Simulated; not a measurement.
# Angle-resolved view of bilayer PtTeSe, part 3 of 3

Aim: the bands that angle-resolved photoemission would see on bilayer PtTeSe, and the vacuum level.

DFT, PBEsol, plane-wave PAW, default files, scalar-relativistic (the session's first sound run).

So far, work function, upper face (eV): step 2 (relaxing the atoms) 4.15.

## 3. Bands by layer (continued)

Regions along c: top from 13.2 to 19.3 Å, middle from 9.8 to 13.2 Å, bottom from 3.7 to 9.8 Å.

States with weight above 0.08 nearest the zero at K of the zone, within the window kept, -7.5 to 1.9 eV (levels that the program groups as degenerate share a row):

| E (eV) | weight, total | weight, top | weight, middle | weight, bottom |
| --- | --- | --- | --- | --- |
| -3.80 | 1.00 | 0.60 | 0.20 | 0.20 |
| -3.42 | 1.00 | 0.13 | 0.17 | 0.70 |
| -2.55 | 1.00 | 0.19 | 0.43 | 0.38 |
| -2.51 | 1.00 | 0.52 | 0.15 | 0.33 |
| -2.43 | 1.00 | 0.60 | 0.22 | 0.18 |
| -1.93 | 1.00 | 0.41 | 0.20 | 0.38 |
| -1.73 | 1.00 | 0.12 | 0.10 | 0.78 |
| -0.23 | 1.00 | 0.68 | 0.18 | 0.14 |
| 0.69 | 1.00 | 0.26 | 0.20 | 0.53 |
| 1.49 | 1.00 | 0.19 | 0.36 | 0.45 |

States with weight above 0.08 nearest the zero at Γ of the zone, within the window kept, -7.5 to 1.9 eV (levels that the program groups as degenerate share a row):

| E (eV) | weight, total | weight, top | weight, middle | weight, bottom |
| --- | --- | --- | --- | --- |
| -5.37 | 1.00 | 0.32 | 0.21 | 0.47 |
| -4.01 | 2.00 | 1.70 | 0.29 | 0.01 |
| -3.82 | 2.00 | 0.01 | 0.21 | 1.77 |
| -2.67 | 1.00 | 0.51 | 0.34 | 0.15 |
| -2.50 | 1.00 | 0.48 | 0.28 | 0.25 |
| -1.55 | 1.00 | 0.10 | 0.17 | 0.72 |
| -1.25 | 2.00 | 0.72 | 1.10 | 0.18 |
| -0.60 | 2.00 | 0.23 | 0.68 | 1.09 |
| 0.12 | 1.00 | 0.23 | 0.48 | 0.28 |
| 1.60 | 2.00 | 1.08 | 0.49 | 0.44 |

States with weight above 0.08 nearest the zero at M of the zone, within the window kept, -7.5 to 1.9 eV (levels that the program groups as degenerate share a row):

| E (eV) | weight, total | weight, top | weight, middle | weight, bottom |
| --- | --- | --- | --- | --- |
| -3.42 | 1.00 | 0.12 | 0.17 | 0.72 |
| -3.24 | 1.00 | 0.39 | 0.13 | 0.49 |
| -3.22 | 1.00 | 0.31 | 0.26 | 0.42 |
| -3.14 | 1.00 | 0.47 | 0.10 | 0.43 |
| -2.66 | 1.00 | 0.14 | 0.15 | 0.70 |
| -2.50 | 1.00 | 0.20 | 0.30 | 0.49 |
| -1.50 | 1.00 | 0.20 | 0.44 | 0.35 |
| 0.83 | 1.00 | 0.53 | 0.24 | 0.23 |
| 1.07 | 1.00 | 0.47 | 0.30 | 0.23 |
| 1.77 | 1.00 | 0.27 | 0.20 | 0.54 |

The largest force component on a free atom is 0.133 eV/Å. The relaxation held a dispersion term that this run leaves out, so the two needn't agree; the term doesn't enter the levels. At the Fermi level the DOS is 1.29 states/eV a cell, and on the broadened curves Te 5p holds 35 % of the total there.

## 4. With spin–orbit coupling

This step: DFT, PBEsol, plane-wave PAW, default files, with spin-orbit coupling.

Spin–orbit coupling splits and shifts levels of heavy atoms, so the bands are solved again with spinors.

Input file input.yaml:

```yaml
crystal:
  lattice:
    - [3.8332115404, 3.0e-10, 0.0]
    - [-1.9166057704, 3.3196585719, 0.0]
    - [0.0, 0.0, 23.0014196453]
  atoms:
    - { symbol: Te, position: [0.0, 0.0, 0.6647695567] }
    - { symbol: Pt, position: [0.3333333333, 0.6666666667, 0.6022011741] }
    - { symbol: Se, position: [0.6666666667, 0.3333333333, 0.5483229638] }
    - { symbol: Te, position: [0.0, 0.0, 0.4514431798] }
    - { symbol: Pt, position: [0.3333333333, 0.6666666667, 0.3918088422] }
    - { symbol: Se, position: [0.6666666667, 0.3333333333, 0.3362185714] }
kpoints:
  mp_grid: { grid: [12, 12, 1] }
  band_path:
    path:
      - [0.3333333333333, 0.3333333333333, 0.0]
      - [0.0, 0.0, 0.0]
      - [0.5, 0.0, 0.0]
      - [0.3333333333333, 0.3333333333333, 0.0]
    npoints: 20
scf:
  occupations: { method: fermi_dirac, width: 0.05 }
  n_extra_bands: 18
hamiltonian:
  xc: pbesol
  pseudopotentials: { kind: paw_fr }
output:
  forces: true
  write_potential: true
  volumetric_format: []
  fatbands: true
efield:
  axis: 3
  dipole_correction: true
magnetization:
  noncollinear: true
  spin_orbit: true
```

On the command line:

```
> dft run input.yaml --threads 4 --pin off --max-ram 8192MiB --backend cpu --events-out ev --progress --plain --runs-dir out
```

Numbers of over 12 decimals in the logs are rounded to 6 here.

Log:

```text
[...]
non-collinear run that drives no moment, with spin-orbit: no starting moment large enough to seed its density (crystal.atoms[].spin), no starting occupations that ask for one, no magnetisation constraint and no magnetic field, so the semilocal B_xc is pinned to zero
Crystal: 6 atoms, lattice volume = 292.692 Å³
Basis set: ecut = 420 eV, 5693 PW (Γ), exchange–correlation on 54×54×320 points (8 copies of the dense FFT grid, shifted against one another)
Bands: 118, of which v1, the nominal top of the filled ones, is band 100 counted from 1 (99 counted from 0)
Symmetry: 6 space group operations + 6 with time reversal
[...]
k-points: 19 of 144 (time reversal used)
Projection manifold: j_resolved (fully-relativistic pseudo-atomic orbitals)
[...]
SCF iter   1: F=—  HF=-49495.941155 eV  |F-HF|=—  |Δ(HF+E_count)|=         —  Δρ=4.70e-2  dr2=7.18e0  dr2_m=0.00e0 (ungated)  ethr=3.10e-3  |M|=0.00e0 ∫|m|=0.00e0 μB  |m|>n=0.0e0 m-floor=0.0e0 τ_xc=0.0e0  β_m=1.00  p=0.000 e·Å  D=9.40e-7 V/Å  ΔV_dip=-0.00 eV  dr2_dipole=5.22e-1  V_vac-E_F(+/−)=4.44/4.44 eV  ⟨swp⟩=10.8  Hψ=12041  notcnv=0  defer=49
[...]
spin=Noncollinear: LDOS preconditioning applied to the charge; magnetization (m_x, m_y, m_z) channels mix plain (no charge-response kernel on spin).
SCF iter   2: F=—  HF=-49499.288037 eV  |F-HF|=—  |Δ(HF+E_count)|=    3.35e0  Δρ=6.69e-2  dr2=3.61e1  dr2_m=0.00e0 (ungated)  ethr=3.10e-3  |M|=0.00e0 ∫|m|=0.00e0 μB  |m|>n=0.0e0 m-floor=0.0e0 τ_xc=0.0e0  β_m=0.52  p=0.243 e·Å  D=1.50e-1 V/Å  ΔV_dip=-3.46 eV  dr2_dipole=8.94e0  V_vac-E_F(+/−)=3.80/7.25 eV  ⟨swp⟩=4.0  Hψ=5647  notcnv=0  defer=162  recentre
[...]
SCF iter  11: F=-49494.602042 eV  HF=-49494.602042 eV  |F-HF|=8.73e-9  |Δ(HF+E_count)|=   1.12e-7  Δρ=1.37e-6  dr2=1.84e-8  dr2_m=0.00e0 (ungated)  ethr=1.00e-10  |M|=0.00e0 ∫|m|=0.00e0 μB  |m|>n=0.0e0 m-floor=0.0e0 τ_xc=0.0e0  p=0.065 e·Å  D=4.01e-2 V/Å  ΔV_dip=-0.92 eV  dr2_dipole=6.44e-9  V_vac-E_F(+/−)=4.13/5.05 eV  ⟨swp⟩=12.3  Hψ=14990  notcnv=0
SCF 1 converged in 11 iterations: F = -49494.602042 eV  dr2 = 1.84e-8
[...]
SCF converged after 11 iterations
Magnetization: |M| = 0.0000 μB,  M = (+0.0000, +0.0000, +0.0000) μB
Absolute magnetization: 0.0000 μB (∫|m|)
  site 0: m = (+0.0000, +0.0000, +0.0000) μB, |m| = 0.0000 μB  (R = 1.09 Å)
  site 1: m = (+0.0000, +0.0000, +0.0000) μB, |m| = 0.0000 μB  (R = 1.05 Å)
  site 2: m = (+0.0000, +0.0000, +0.0000) μB, |m| = 0.0000 μB  (R = 1.05 Å)
  site 3: m = (+0.0000, +0.0000, +0.0000) μB, |m| = 0.0000 μB  (R = 1.07 Å)
  site 4: m = (+0.0000, +0.0000, +0.0000) μB, |m| = 0.0000 μB  (R = 1.05 Å)
  site 5: m = (+0.0000, +0.0000, +0.0000) μB, |m| = 0.0000 μB  (R = 1.05 Å)
Free energy (F): -49494.602042 eV
[...]
Internal energy: -49494.591454 eV  (E = F + TS)
E sigma→0 (E₀):  -49494.596748 eV
Entropy (-TS):   -0.010588 eV (-1.765 meV/atom)
Fermi energy:    3.672292 eV
Dipole field:    D = 0.040169 V/Å  (p = 0.064974 e·Å, saw-weighted, corrected)
Work function:   Φ+ = 4.1246 eV   Φ− = 5.0486 eV
[...]
--- Forces (eV/Å), atoms counted from 1 ---
  atom   1  Te     0.00000000    -0.00000000     0.15128130
  atom   2  Pt    -0.00000000     0.00000000     0.07216662
  atom   3  Se    -0.00000000     0.00000000     0.06010272
  atom   4  Te     0.00000000     0.00000000    -0.04033837
  atom   5  Pt    -0.00000000     0.00000000    -0.15677060
  atom   6  Se    -0.00000000     0.00000000    -0.08644799
  max |Σ_I F_I| component: 6.32e-6 eV/Å
--- Band table (eV; the first three rows and the last of 19) ---
  k-point 0: bands = [... 96 lower, 3.3348, 3.3348, 3.8465, 3.8465, 5.1726, 5.1726, 5.3556, 5.3556, ... 14 higher]
  k-point 1: bands = [... 96 lower, 3.1818, 3.1941, 3.9636, 4.0779, 4.8051, 4.8630, 5.1042, 5.1334, ... 14 higher]
  k-point 2: bands = [... 96 lower, 2.9192, 2.9869, 3.3252, 3.4174, 4.4564, 4.5189, 4.8370, 4.8500, ... 14 higher]
  k-point 18: bands = [... 96 lower, 1.7187, 1.7747, 1.8775, 2.0432, 3.4442, 3.4582, 4.3284, 4.3955, ... 14 higher]
```

Run time: 4.9 min. Hardware: 4 threads of Arm Neoverse V2, shared host; peak memory 3.2 GiB.

This step gave:

- free energy: -49494.6020 eV
- energy at zero smearing: -49494.5967 eV
- smearing term TS: 0.01059 eV
- Fermi energy: 3.672 eV
- work function, upper face: 4.126 eV
- work function, lower face: 5.048 eV

Electronic bands along the path, in eV, zero at the Fermi level; # counts the bands kept:

| point | #19 | #20 | #21 | #22 | #23 | #24 | #25 | #26 |
| --- | --- | --- | --- | --- | --- | --- | --- | --- |
| K | -1.95 | -1.90 | -1.79 | -1.63 | -0.23 | -0.21 | 0.66 | 0.72 |
| Γ | -0.34 | -0.34 | 0.17 | 0.17 | 1.50 | 1.50 | 1.68 | 1.68 |
| M | -2.51 | -2.51 | -1.46 | -1.46 | 0.84 | 0.84 | 1.06 | 1.06 |
| K | -1.95 | -1.90 | -1.79 | -1.63 | -0.23 | -0.21 | 0.66 | 0.72 |

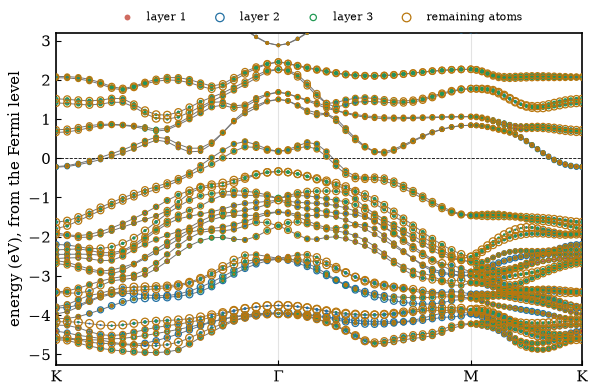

Electronic bands along the path; dots are coloured as in the legend, and their area grows with the weight.

Side by side:

| quantity | this run | base run | difference |
| --- | --- | --- | --- |
| work function, upper face (eV) | 4.1256 | 4.1457 | -0.0201 |
| work function, lower face (eV) | 5.0475 | 5.0734 | -0.0259 |

Of the bands kept, 4 cross the Fermi level on this path (spinor bands, one electron each).

## 5. Spin texture

With spinors each state has a spin direction, which spin-resolved photoemission measures; a small grid round the zone centre shows its winding.

Edit input.yaml of step 4 so:

```diff
@@ -16,7 +16,12 @@
     path:
-      - [0.3333333333333, 0.3333333333333, 0.0]
-      - [0.0, 0.0, 0.0]
-      - [0.5, 0.0, 0.0]
-      - [0.3333333333333, 0.3333333333333, 0.0]
-    npoints: 20
+      - [-0.1525186, -0.0558257, 0.0]
+      - [-0.114389, -0.0748905, 0.0]
+      - [-0.0762593, -0.0939554, 0.0]
+      - [-0.0381297, -0.1130202, 0.0]
+      - [0.0, -0.132085, 0.0]
+      - [0.0381297, -0.1511498, 0.0]
+      # [... 73 more points ...]
+      - [0.114389, 0.0748905, 0.0]
+      - [0.1525186, 0.0558257, 0.0]
+    npoints: 1
 scf:
```

Log:

```text
[...]
Crystal: 6 atoms, lattice volume = 292.692 Å³
Basis set: ecut = 420 eV, 5693 PW (Γ), exchange–correlation on 54×54×320 points (8 copies of the dense FFT grid, shifted against one another)
Bands: 118, of which v1, the nominal top of the filled ones, is band 100 counted from 1 (99 counted from 0)
Symmetry: 6 space group operations + 6 with time reversal
[...]
k-points: 19 of 144 (time reversal used)
Projection manifold: j_resolved (fully-relativistic pseudo-atomic orbitals)
[...]
SCF iter   1: F=—  HF=-49495.941155 eV  |F-HF|=—  |Δ(HF+E_count)|=         —  Δρ=4.70e-2  dr2=7.18e0  dr2_m=0.00e0 (ungated)  ethr=3.10e-3  |M|=0.00e0 ∫|m|=0.00e0 μB  |m|>n=0.0e0 m-floor=0.0e0 τ_xc=0.0e0  β_m=1.00  p=0.000 e·Å  D=9.40e-7 V/Å  ΔV_dip=-0.00 eV  dr2_dipole=5.22e-1  V_vac-E_F(+/−)=4.44/4.44 eV  ⟨swp⟩=10.8  Hψ=12041  notcnv=0  defer=49
[...]
SCF iter  11: F=-49494.602042 eV  HF=-49494.602042 eV  |F-HF|=8.73e-9  |Δ(HF+E_count)|=   1.12e-7  Δρ=1.37e-6  dr2=1.84e-8  dr2_m=0.00e0 (ungated)  ethr=1.00e-10  |M|=0.00e0 ∫|m|=0.00e0 μB  |m|>n=0.0e0 m-floor=0.0e0 τ_xc=0.0e0  p=0.065 e·Å  D=4.01e-2 V/Å  ΔV_dip=-0.92 eV  dr2_dipole=6.44e-9  V_vac-E_F(+/−)=4.13/5.05 eV  ⟨swp⟩=12.3  Hψ=14990  notcnv=0
SCF 1 converged in 11 iterations: F = -49494.602042 eV  dr2 = 1.84e-8
[...]
SCF converged after 11 iterations
Magnetization: |M| = 0.0000 μB,  M = (+0.0000, +0.0000, +0.0000) μB
Absolute magnetization: 0.0000 μB (∫|m|)
  site 0: m = (+0.0000, +0.0000, +0.0000) μB, |m| = 0.0000 μB  (R = 1.09 Å)
  site 1: m = (+0.0000, +0.0000, +0.0000) μB, |m| = 0.0000 μB  (R = 1.05 Å)
  site 2: m = (+0.0000, +0.0000, +0.0000) μB, |m| = 0.0000 μB  (R = 1.05 Å)
  site 3: m = (+0.0000, +0.0000, +0.0000) μB, |m| = 0.0000 μB  (R = 1.07 Å)
  site 4: m = (+0.0000, +0.0000, +0.0000) μB, |m| = 0.0000 μB  (R = 1.05 Å)
  site 5: m = (+0.0000, +0.0000, +0.0000) μB, |m| = 0.0000 μB  (R = 1.05 Å)
Free energy (F): -49494.602042 eV
[...]
Internal energy: -49494.591454 eV  (E = F + TS)
E sigma→0 (E₀):  -49494.596748 eV
Entropy (-TS):   -0.010588 eV (-1.765 meV/atom)
Fermi energy:    3.672292 eV
Dipole field:    D = 0.040169 V/Å  (p = 0.064974 e·Å, saw-weighted, corrected)
Work function:   Φ+ = 4.1246 eV   Φ− = 5.0486 eV
[...]
--- Forces (eV/Å), atoms counted from 1 ---
  atom   1  Te     0.00000000    -0.00000000     0.15128130
  atom   2  Pt    -0.00000000     0.00000000     0.07216662
  atom   3  Se    -0.00000000     0.00000000     0.06010272
  atom   4  Te     0.00000000     0.00000000    -0.04033837
  atom   5  Pt    -0.00000000     0.00000000    -0.15677060
  atom   6  Se    -0.00000000     0.00000000    -0.08644799
  max |Σ_I F_I| component: 6.32e-6 eV/Å
--- Band table (eV; the first three rows and the last of 19) ---
  k-point 0: bands = [... 96 lower, 3.3348, 3.3348, 3.8465, 3.8465, 5.1726, 5.1726, 5.3556, 5.3556, ... 14 higher]
  k-point 1: bands = [... 96 lower, 3.1818, 3.1941, 3.9636, 4.0779, 4.8051, 4.8630, 5.1042, 5.1334, ... 14 higher]
  k-point 2: bands = [... 96 lower, 2.9192, 2.9869, 3.3252, 3.4174, 4.4564, 4.5189, 4.8370, 4.8500, ... 14 higher]
  k-point 18: bands = [... 96 lower, 1.7187, 1.7747, 1.8775, 2.0432, 3.4442, 3.4582, 4.3284, 4.3955, ... 14 higher]
```

Elapsed: 6.2 min, on 4 threads; peak memory 3.7 GiB.

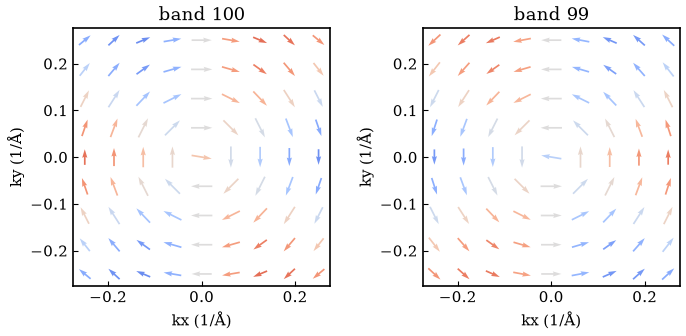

Spin of the bands with the largest spin expectation: arrows in the plane, colour for the normal part (red up, blue down).

Over the map, band 100 has a mean tangential spin of -0.79, a mean radial spin of +0.00 and a mean |σz| of 0.35, a Rashba-like winding. Bands are counted by energy, so a crossing mixes characters, and in degenerate pairs only the sum is defined.

## 6. Results

| Quantity | Value |
| --- | --- |
| work function | 4.15 eV (other face 5.07 eV) |

The Fermi level of bilayer PtTeSe lies 4.15 eV (other face 5.07 eV) below the vacuum. At 21.2 eV the valence spectrum has its highest listed peaks within 10.8 eV at 1.8 eV (mixed, Te 5p leading), 2.6 eV (mixed, Pt 5d leading), 3.4 eV (Pt 5d), 4.3 eV (Pt 5d) and 5.7 eV (mixed, Pt 5d leading). At 1486.7 eV the valence spectrum has its highest listed peaks within 13 eV at 1.8 eV (Pt 5d), 3.4 eV (Pt 5d), 4.2 eV (Pt 5d) and 5.7 eV (Pt 5d). The shell named is the one with most of the intensity, cross sections included, not always the one with most states there. In the main run, from 1486.7 eV towards hard X-rays the Te 5s share grows by 9 points, as its cross section falls more slowly with photon energy than those of the shells it gains on. With spin-orbit coupling on, the work function moves from 4.15 to 4.13 eV. The structure comes from a computed Materials Project entry, not from a measurement. Small or evenly spaced maxima in the DOS and spectra can be ripples of the k-mesh.

[Logs are printed without paths, hosts, clocks, repeated set-up lines and the standing remarks that a program may print on its own settings, such as how far it seeks lower states.]

[Hosts, paths, dates, database ids (printed as entryN), source tags and the programs' standing remarks are cut or masked in the printed files.]

[Maps of the electrostatic potential energy from the program leave out the sawtooth potential of an applied field or a dipole correction, so their vacuum need not be flat; work functions include it.]
